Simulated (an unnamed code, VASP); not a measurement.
# TaC (Tantalcarbide) in two plane-wave programs

One calculation is typed for both programs; each brings its own data sets and cutoff. How far apart do they land?

Main program and level: unnamed code; plane waves, with VASP 6.6.1 beside it; relaxation of cell and atoms at PBEsol.

## (1) The structure

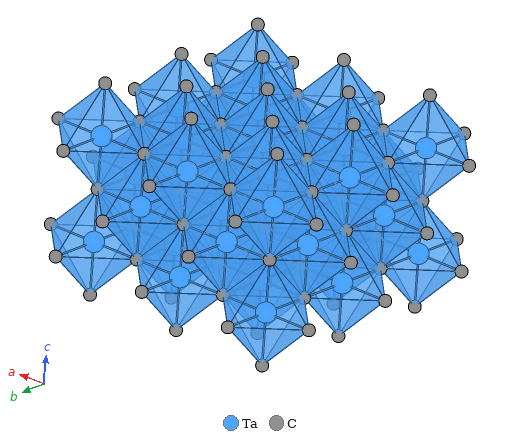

The starting structure, seen from a free direction (tantalum blue, carbon grey). 2×2×1 cells are drawn. This picture shows the conventional cell, with its axes. Some periodic images of atoms are drawn too.

## (2) the unnamed code: relaxation of cell and atoms, PBEsol

The unnamed code runs on its default PAW (the set named soft_2) files.

The relaxed volume is the usual yardstick between codes: its relative difference is about their pressure difference at one cell divided by the bulk modulus.

Contents of input.yaml:

```yaml
crystal:
  lattice:
    - [0.0, 2.227, 2.227]
    - [2.227, 0.0, 2.227]
    - [2.227, 2.227, 0.0]
  atoms:
    - { symbol: Ta, position: [0.0, 0.0, 0.0] }
    - { symbol: C, position: [0.5, 0.5, 0.5] }
hamiltonian:
  xc: pbesol
  pseudopotentials: { kind: paw }
kpoints:
  mp_grid: { grid: [10, 10, 10] }
scf:
  occupations: { method: methfessel_paxton, width: 0.1 }
relax:
  f_tol: 0.01
  max_steps: 60
  cell: { stress_tol: 0.05 }
output:
  forces: true
  stress: true
  write_density: true
  write_potential: true
  elf: true
  volumetric_format: npy
```

Command:

```console
$ dft run input.yaml --threads 4 --pin off --max-ram 9216MiB --backend cpu --events-out ev --progress --plain --runs-dir out
```

Numbers of over 12 decimals in the logs are rounded to 6 here.

Log:

```text
Engine: dft, aarch64-unknown-linux-gnu
Pseudopotentials: kind: paw
Pseudopotential: Ta, paw, valence charge 13, recommended cutoff 420 eV (normal), Ta.paw
Pseudopotential: C, paw, valence charge 4, recommended cutoff 420 eV (normal), C.paw
Functional definition: PBEsol
  exchange = pbesol_x
  correlation = pbesol_c
Crystal: 2 atoms, lattice volume = 22.090 Å³
Basis set: ecut = 420 eV, 411 PW (Γ), exchange–correlation on 48×48×48 points (8 copies of the dense FFT grid, shifted against one another)
Bands: 13, of which v1, the nominal top of the filled ones, is band 9 counted from 1 (8 counted from 0)
Symmetry: 48 space group operations
Space group: Fm-3m (ITA 225), of the structure as read, at distance tolerance 2.8e-5 Å
k-points: 47 of 1000
Non-local potential: Ta, projectors of the file, l = 0: 3, l = 1: 2, l = 2: 2, l = 3: 1
Non-local potential: C, projectors of the file, l = 0: 2, l = 1: 2, l = 2: 1
PAW form: soft (Blöchl's): semilocal exchange-correlation on the pseudo side does not see the compensation charge
PAW frozen core: Ta, regenerated for the run's functional, and the local potential with it (the file was generated under x = pbe(κ = 0.804, μ = 0.219515), c = pbe(β = 0.066725))
PAW frozen core: C, regenerated for the run's functional, and the local potential with it (the file was generated under x = pbe(κ = 0.804, μ = 0.219515), c = pbe(β = 0.066725))
PAW one-centre angular grid: Ta, 590 points (default); XC on 64 Gauss nodes
PAW one-centre angular grid: C, 110 points (default); XC on 64 Gauss nodes
Initial density: superposition of atomic densities (neutral atoms: chi_scale 0, normalization atom), corrected by the library's trained network
Initial wavefunctions: pseudopotential atomic-orbital guess
Functional: x = pbesol(κ = 0.804, μ = 0.123457), c = pbesol(β = 0.046)
SCF iter   1: F=—  HF=-10054.556921 eV  |F-HF|=—  |Δ(HF+E_count)|=         —  Δρ=8.70e-3  dr2=2.01e-2  ethr=1.77e-3  ⟨swp⟩=5.4  Hψ=3189  notcnv=0
preconditioner: auto → none  [insulator: Δε(μ)=0.119 eV  Ē_g=10.292 eV  σ=0.100 eV  W_gap=0.55  n_scr=8 (ndim 8)  ℏωp=23.7 eV  f_vac=0.000  D(μ)=0.23/eV (n_scr^D=0)  ε∞_Penn≈6.3]
SCF iter   2: F=—  HF=-10054.552527 eV  |F-HF|=—  |Δ(HF+E_count)|=   4.39e-3  S|Δr|=    0.00e0  Δρ=3.01e-3  dr2=2.46e-3  ethr=1.18e-4  ⟨swp⟩=1.0  Hψ=988  notcnv=0
SCF iter   3: F=—  HF=-10054.552009 eV  |F-HF|=—  |Δ(HF+E_count)|=   5.18e-4  S|Δr|=    0.00e0  Δρ=4.25e-4  dr2=2.72e-5  ethr=1.45e-5  ⟨swp⟩=2.1  Hψ=760  notcnv=0
SCF iter   4: F=—  HF=-10054.552008 eV  |F-HF|=—  |Δ(HF+E_count)|=   1.18e-6  S|Δr|=    0.00e0  Δρ=6.12e-5  dr2=4.07e-7  ethr=1.60e-7  ⟨swp⟩=2.1  Hψ=753  notcnv=0
SCF iter   5: F=-10054.552008 eV  HF=-10054.552008 eV  |F-HF|=2.75e-10  |Δ(HF+E_count)|=   1.23e-7  S|Δr|=    0.00e0  Δρ=4.74e-6  dr2=1.71e-9  ethr=5.88e-10  ⟨swp⟩=8.3  Hψ=3244  notcnv=0
SCF 1 converged in 5 iterations: F = -10054.552008 eV  dr2 = 1.71e-9
  greatest PAW one-centre occupation: 1.000 electrons in one spin orbital (limit 2), on the Ta atom at site 0 (counted from 0), in its partial waves of l = 0
relax step   1: F+E_penalty+E_count = -10054.55200790 eV  Δ(F+E_penalty+E_count) = +0.000e0 eV  max|allowed force component| = 3.024e-30 eV/Å  Δτ_max = 0.0000 Å  P = -3.367 GPa  Ω = 22.090 Å³  (5 SCF iters, dr2 threshold 1.00e-7 eV, accepted)
[...]
relax step   2: F+E_penalty+E_count = -10054.55413895 eV  Δ(F+E_penalty+E_count) = -2.131e-3 eV  max|allowed force component| = 7.560e-31 eV/Å  Δτ_max = 0.0000 Å  P = +2.079 GPa  Ω = 21.743 Å³  energy of the carried Pulay correction = +6.567e-4 eV  (5 SCF iters, dr2 threshold 2.00e-7 eV, accepted)
[...]
relax step   3: F+E_penalty+E_count = -10054.55472176 eV  Δ(F+E_penalty+E_count) = -5.828e-4 eV  max|allowed force component| = 1.118e-30 eV/Å  Δτ_max = 0.0000 Å  P = -0.033 GPa  Ω = 21.874 Å³  energy of the carried Pulay correction = +4.073e-4 eV  (4 SCF iters, dr2 threshold 2.00e-7 eV, accepted)
[...]
relax step   4: F+E_penalty+E_count = -10054.55431356 eV  Δ(F+E_penalty+E_count) = +4.082e-4 eV  max|allowed force component| = 3.123e-30 eV/Å  Δτ_max = 0.0000 Å  P = -0.056 GPa  Ω = 21.874 Å³  stress off target by 5.65e-2 GPa  SCF on the basis re-selected at this cell (its energy is not comparable with the rows above)  (4 SCF iters)
[...]
relax step   5: F+E_penalty+E_count = -10054.55432093 eV  Δ(F+E_penalty+E_count) = -7.371e-6 eV  max|allowed force component| = 1.874e-30 eV/Å  Δτ_max = 0.0000 Å  P = -0.001 GPa  Ω = 21.871 Å³  energy of the carried Pulay correction = +6.743e-6 eV  (3 SCF iters, dr2 threshold 7.97e-9 eV, accepted)
[...]
relax step   6: F+E_penalty+E_count = -10054.55432093 eV  Δ(F+E_penalty+E_count) = -2.510e-10 eV  max|allowed force component| = 1.775e-30 eV/Å  Δτ_max = 0.0000 Å  P = -0.001 GPa  Ω = 21.871 Å³  stress off target by 8.65e-4 GPa  SCF on the basis re-selected at this cell (its energy is not comparable with the rows above)  (4 SCF iters)
basis re-selected at this cell: Δ(F+E_penalty+E_count) = -2.510e-10 eV, ΔP = -0.000 GPa vs the last step (what re-selecting the basis moved, of the pressure what is left beyond the Pulay correction that the steps carried, after the strain that the cell walked since its last selection, with what the two solves' SCF thresholds leave and, on support functions, any second-order correction that the steps lacked; it is no  [...]
SCF converged after 4 iterations
Stability not checked: this state was not tested for a lower state beside it, because cold or Methfessel-Paxton smearing, or corrected tetrahedra, fill the levels in a way that the test cannot read (fill_not_monotonic; see scf.lower_state_search)
Free energy (F): -10054.554321 eV
Harris-Foulkes:  -10054.554321 eV  (|F-HF|=0.00e0)
Internal energy: -10054.554588 eV  (E = F + TS)
E sigma→0 (E₀):  -10054.554388 eV
Entropy (-TS):   0.000268 eV (0.134 meV/atom)
Fermi energy:    19.997156 eV
--- Per-component energies (eV) ---
  E_band       = -62.484016
  E_kinetic    = 457.480295
  E_local      = -548.285688  (includes V_loc(G=0)·N_el)
  E_nonlocal   = 43.857912
  E_hartree    = 186.209436
  E_xc         = -266.521023
  E_vxc        = -265.532283  (∫ρ·V_xc dr)
  E_paw        = -8368.054259  (= ΣΔE_a)
  E_vpaw       = -122.423248  (= ΣTr[D̂ρ^β])
  E_aug_tail   = 0.000131  (compensation charges beyond the density's cutoff)
  E_ewald      = -1559.476140
  E_core_change = 0.234747  (= ΣΔE_core)
  E_smearing   = 0.000268  (= −TS)
  E_closure    = -0.000000  (closes the sum)
  Σ components = -10054.554321   (vs F -10054.554321, Δ=0.00e0)
--- Forces (eV/Å), atoms counted from 1 ---
  atom   1  Ta    -0.00000000     0.00000000     0.00000000
  atom   2  C      0.00000000     0.00000000    -0.00000000
  max |Σ_I F_I| component: 2.76e-30 eV/Å
--- Stress (GPa, compression-positive) ---
       -0.000865      -0.000000      -0.000000
       -0.000000      -0.000865       0.000000
       -0.000000      -0.000000      -0.000865
  P = ⅓ Tr σ = -0.0009 GPa (-0.009 kbar)
--- Band table (eV; the first three rows and the last of 47) ---
  k-point 0: bands = [... 5 lower, 18.7232, 18.7232, 18.7232, 19.6356, 19.6356, 19.6356, 20.7578, 20.7578]
  k-point 1: bands = [... 5 lower, 17.5315, 17.9857, 17.9857, 19.2851, 19.2851, 20.2545, 22.4106, 22.4106]
  k-point 2: bands = [... 5 lower, 15.7395, 16.5576, 16.5576, 19.9933, 19.9933, 20.8234, 24.7513, 24.7513]
  k-point 46: bands = [... 5 lower, 15.0410, 15.0602, 15.1384, 20.7835, 22.6344, 24.2867, 24.9923, 26.7295]
--- Relaxed structure (4 steps of the walk, 4 accepted, 2 SCFs on fresh bases) ---
  F+E_penalty+E_count = -10054.55432093 eV   max|allowed force component| = 1.775e-30 eV/Å   (the final SCF, on the basis selected at the relaxed cell)
  cell:  # Å, volume = 21.8706 Å³
    - [0, 2.219610, 2.219610]
    - [2.219610, 0, 2.219610]
    - [2.219610, 2.219610, 0]
  atoms:
    - { symbol: Ta, position: [0, 0, 0] }
    - { symbol: C, position: [0.5, 0.5, 0.5] }
```

The job ended after 1.7 s (4 threads of Arm Neoverse V2, shared host; peak memory 0.3 GiB).

## (3) VASP: relaxation of cell and atoms, PBEsol

The same cell, functional, mesh and smearing now go to VASP, with its own data sets and cutoff.

Lines of VASP's logs that name or quote its potential files are left out.

Contents of INCAR:

```
SYSTEM = TaC
PREC = Accurate
ENCUT = 520
EDIFF = 1E-06
NELM = 100
ISMEAR = 1
SIGMA = 0.1
LREAL = .FALSE.
ALGO = Normal
GGA = PS
NBANDS = 13
LORBIT = 11
LWAVE = .FALSE.
LCHARG = .FALSE.
KPAR = 2
IBRION = 2
NSW = 50
ISIF = 3
EDIFFG = -0.01
```

Contents of POSCAR:

```
TaC
1.0
    0.0000000000      2.2270000000      2.2270000000
    2.2270000000      0.0000000000      2.2270000000
    2.2270000000      2.2270000000      0.0000000000
Ta C
1 1
Direct
    0.0000000000      0.0000000000      0.0000000000
    0.5000000000      0.5000000000      0.5000000000
```

Contents of KPOINTS:

```
Automatic mesh
0
Gamma
10 10 10
0 0 0
```

The projector-augmented-wave data sets are Ta_pv and C (PBE family, release 64).

Command:

```console
$ mpirun -np 2 vasp_std
```

Log:

```text
[banner, memory and clock lines left out]
running    2 mpi-ranks, on    1 nodes
 distrk:  each k-point on    1 cores,    2 groups
 distr:  one band on    1 cores,    1 groups

 POSCAR found type information on POSCAR TaC
 POSCAR found :  2 types and       2 ions
|                                                                             |
|               ----> ADVICE to this user running VASP <----                  |
|                                                                             |
|     You enforced a specific xc type in the INCAR file but a different       |
|     [... a line on the potential file left out ...]
|     I HOPE YOU KNOW WHAT YOU ARE DOING!                                     |
|                                                                             |

 LDA part: xc-table for (Slater+PW92), standard interpolation
 POSCAR, INCAR and KPOINTS ok, starting setup
 FFT: planning ... GRIDC
 FFT: planning ... GRID_SOFT
 FFT: planning ... GRID
 WAVECAR not read
 entering main loop
       N       E                     dE             d eps       ncg     rms          rms(c)
DAV:   1     0.800953278668E+02    0.80095E+02   -0.78854E+03  1222   0.112E+03
DAV:   2    -0.240806469225E+02   -0.10418E+03   -0.99498E+02  1492   0.297E+02
DAV:   3    -0.267551012452E+02   -0.26745E+01   -0.26518E+01  1467   0.442E+01
DAV:   4    -0.267723537848E+02   -0.17253E-01   -0.17249E-01  1362   0.384E+00
DAV:   5    -0.267724671380E+02   -0.11335E-03   -0.11335E-03  1435   0.284E-01    0.248E+01
DAV:   6    -0.236087391033E+02    0.31637E+01   -0.84789E+00  1393   0.258E+01    0.936E+00
DAV:   7    -0.235651840290E+02    0.43555E-01   -0.37397E-01  1402   0.487E+00    0.598E+00
DAV:   8    -0.235366950576E+02    0.28489E-01   -0.10803E-01  1432   0.245E+00    0.108E+00
DAV:   9    -0.235315727092E+02    0.51223E-02   -0.14268E-02  1407   0.754E-01    0.123E-01
DAV:  10    -0.235315228175E+02    0.49892E-04   -0.68454E-04  1542   0.315E-01    0.323E-02
DAV:  11    -0.235314999010E+02    0.22916E-04   -0.45956E-05  1457   0.682E-02    0.880E-03
DAV:  12    -0.235314996716E+02    0.22941E-06   -0.61693E-06  1382   0.215E-02
   1 F= -.23531500E+02 E0= -.23531604E+02  d E =-.235315E+02
 curvature:   0.00 expect dE= 0.000E+00 dE for cont linesearch  0.000E+00
 trial: gam= 0.00000 g(F)=  0.366E-65 g(S)=  0.897E-02 ort = 0.000E+00 (trialstep = 0.100E+01)
 search vector abs. value=  0.897E-02
 bond charge predicted
       N       E                     dE             d eps       ncg     rms          rms(c)
DAV:   1    -0.235638951785E+02   -0.32395E-01   -0.12713E+00  1222   0.142E+01    0.236E+00
DAV:   2    -0.235332900001E+02    0.30605E-01   -0.39613E-02  1437   0.245E+00    0.830E-01
DAV:   3    -0.235253210559E+02    0.79689E-02   -0.14220E-02  1382   0.123E+00    0.125E-01
DAV:   4    -0.235249689757E+02    0.35208E-03   -0.10341E-03  1522   0.360E-01    0.116E-01
DAV:   5    -0.235250033654E+02   -0.34390E-04   -0.74446E-05  1622   0.796E-02    0.110E-02
DAV:   6    -0.235250031619E+02    0.20346E-06   -0.32152E-06  1367   0.159E-02
   2 F= -.23525003E+02 E0= -.23525086E+02  d E =0.649651E-02
 trial-energy change:    0.006497  1 .order    0.006602   -0.008969    0.022173
 step:   0.2922(harm=  0.2880)  dis= 0.00000  next Energy=   -23.532813 (dE=-0.131E-02)
 bond charge predicted
       N       E                     dE             d eps       ncg     rms          rms(c)
DAV:   1    -0.235524611067E+02   -0.27458E-01   -0.64713E-01  1222   0.103E+01    0.166E+00
DAV:   2    -0.235369440751E+02    0.15517E-01   -0.20368E-02  1442   0.173E+00    0.581E-01
DAV:   3    -0.235330419924E+02    0.39021E-02   -0.69163E-03  1387   0.824E-01    0.982E-02
DAV:   4    -0.235328187668E+02    0.22323E-03   -0.61373E-04  1477   0.281E-01    0.795E-02
DAV:   5    -0.235328263683E+02   -0.76014E-05   -0.41320E-05  1630   0.591E-02    0.885E-03
DAV:   6    -0.235328259513E+02    0.41694E-06   -0.20223E-06  1215   0.120E-02
   3 F= -.23532826E+02 E0= -.23532924E+02  d E =-.132628E-02
 curvature:  -0.14 expect dE=-0.465E-10 dE for cont linesearch -0.465E-10
 trial: gam= 0.00000 g(F)=  0.501E-64 g(S)=  0.323E-09 ort =-0.170E-05 (trialstep = 0.858E+00)
 search vector abs. value=  0.423E-09
 reached required accuracy - stopping structural energy minimisation
```

Hardware: 2 MPI ranks of AMD EPYC 7R43 (Zen 3), shared host.

Parts of OUTCAR (step 3):

```text
ion  position               nearest neighbor table
   1  0.000  0.000  0.000-   2 2.23   2 2.23   2 2.23   2 2.23   2 2.23   2 2.23
   2  0.500  0.500  0.500-   1 2.23   1 2.23   1 2.23   1 2.23   1 2.23   1 2.23

  LATTYP: Found a face centered cubic cell.
 ALAT       =     4.4540000000

 Subroutine GETGRP returns: Found 48 space group operations
 (whereof 48 operations were pure point group operations)

The static configuration has the point symmetry O_h .

 Found     47 irreducible k-points:

   k-points           NKPTS =     47   k-points in BZ     NKDIM =     47   number of bands    NBANDS=     13

   dimension x,y,z NGX =    24 NGY =   24 NGZ =   24
   dimension x,y,z NGXF=    48 NGYF=   48 NGZF=   48

   ENCUT  =  520.0 eV  38.22 Ry    6.18 a.u.   5.86  5.86  5.86*2*pi/ulx,y,z

   NELECT =      15.0000    total number of electrons

 k-points in reciprocal lattice and weights: Automatic mesh
   0.00000000  0.00000000  0.00000000       0.001
   0.10000000  0.00000000  0.00000000       0.008
   0.20000000  0.00000000  0.00000000       0.008
   0.30000000  0.00000000  0.00000000       0.008
   0.40000000  0.00000000  0.00000000       0.008
   0.50000000  0.00000000  0.00000000       0.004
   0.10000000  0.10000000  0.00000000       0.006
   0.20000000  0.10000000  0.00000000       0.024
   0.30000000  0.10000000  0.00000000       0.024
[...]
-0.30000000  0.40000000  0.20000000       0.024
  -0.30000000  0.50000000  0.20000000       0.012

 average (electrostatic) potential at core
       1 -34.8989       2 -46.8386

 E-fermi :   8.2199

 k-point     1 :       0.0000    0.0000    0.0000
  band No.  band energies     occupation
    ...
      6       6.9503      2.00000
      7       6.9503      2.00000
      8       7.8801      2.00002
      9       7.8801      2.00002
     10       7.8801      2.00002
     11       8.9750     -0.00000
     12       8.9750     -0.00000
     13      15.0293      0.00000

 k-point     2 :       0.1000    0.0000    0.0000
  band No.  band energies     occupation
    ...
      5       5.7647      2.00000
      6       6.2193      2.00000
      7       6.2193      2.00000
      8       7.5125      2.00000
      9       7.5125      2.00000
     10       8.4926     -0.00079
     11      10.6405      0.00000
     12      10.6405      0.00000
     13      15.5532      0.00000

 k-point     3 :       0.2000    0.0000    0.0000
  band No.  band energies     occupation
    ...
      5       3.9729      2.00000
      6       4.7938      2.00000
      7       4.7938      2.00000
      8       8.2173      1.04436
      9       8.2173      1.04436
     10       9.0589     -0.00000
     11      12.9855      0.00000
     12      12.9855      0.00000
     13      16.6331      0.00000

  Total        0.0000668      0.0000668      0.0000668      0.0000000     -0.0000000      0.0000000
  in kB        0.0048799      0.0048799      0.0048799      0.0000000     -0.0000000      0.0000000
  external PRESSURE =       0.0048799 kB  Pullay stress =       0.0000000 kB

  energy-cutoff  :      520.00
  volume of cell :       21.93
      direct lattice vectors                 reciprocal lattice vectors
     0.000000000  2.221473828  2.221473828    -0.225075800  0.225075800  0.225075800
     2.221473828  0.000000000  2.221473828     0.225075800 -0.225075800  0.225075800
     2.221473828  2.221473828  0.000000000     0.225075800  0.225075800 -0.225075800

 POSITION                                       TOTAL-FORCE (eV/Angst)
 -----------------------------------------------------------------------------------
      0.00000      0.00000      0.00000        -0.000000     -0.000000     -0.000000
      2.22147      2.22147      2.22147         0.000000      0.000000      0.000000
 -----------------------------------------------------------------------------------
    total drift:                                0.000000     -0.000000     -0.000000

  FREE ENERGIE OF THE ION-ELECTRON SYSTEM (eV)
  ---------------------------------------------------
  free  energy   TOTEN  =       -23.5328259513 eV

  energy  without entropy=      -23.5331191089  energy(sigma->0) =      -23.53292367

 reached required accuracy - stopping structural energy minimisation

 total charge
# of ion       s       p       d       tot
------------------------------------------
    1        0.302   6.281   2.414   8.997
    2        0.860   1.578   0.000   2.438
--------------------------------------------------
tot          1.162   7.859   2.414  11.435

[... 3 further parts left out ...]
```

CONTCAR:

```
TaC
   1.00000000000000
     0.0000000000000000    2.2214738278038184    2.2214738278038184
     2.2214738278038184    0.0000000000000000    2.2214738278038184
     2.2214738278038184    2.2214738278038184    0.0000000000000000
  Ta              C
     1     1
Direct
     0.0000000000000000    0.0000000000000000    0.0000000000000000
     0.5000000000000000    0.5000000000000000    0.5000000000000000
```

## (4) Comparison

Known differences besides the PAW data sets themselves: both relaxations stop at a tolerance, which leaves soft axes loose, and VASP keeps its plane-wave basis; the data sets hold 17 valence electrons in the unnamed code (default PAW (the set named soft_2) files) and 15 in VASP; the cutoff is 420 eV in the unnamed code and 520 eV in VASP; the unnamed code makes its cores anew for this functional, VASP keeps those of its PBE data sets; VASP leaves aspherical gradient terms in its spheres out (LASPH is not set), the unnamed code keeps them; the unnamed code adds a Pulay correction to the stress that steers its cell, VASP none. Total energies have different zeros and are not compared.

Both answers:

| quantity | unnamed code | VASP | difference |
| --- | --- | --- | --- |
| volume (Å³) | 21.87 | 21.93 | -0.25 % |
| edge a after relaxation, in the typed setting (Å) | 3.139 | 3.142 | -0.08 % |

The walks stopped with 0.00 GPa left in the unnamed code and 0.00 GPa in VASP; each walk ends within a tolerance, so the volume difference is uncertain by about these residues over the bulk modulus, most in soft cells.

## (5) Outcome

```yaml
difference_in_volume_relaxation_of_cell_and_atoms_pbesol: -0.25 %
```

In words: The difference in volume is -0.25 % (relaxation of cell and atoms, PBEsol), within the 1.2 % picked in this series as the mark of a large difference, as far as the stopping tolerances let one tell. How closely two codes agree says nothing of how well the functional describes the real material.

[Lines on the potential files, build, host, timing and source positions are cut from VASP's logs without a mark.]

[Logs are printed without paths, hosts, clocks, repeated set-up lines and the standing remarks that a program may print on its own settings, such as how far it seeks lower states.]

[Hosts, paths, dates, database ids (printed as entryN), source tags and the programs' standing remarks are cut or masked in the printed files.]
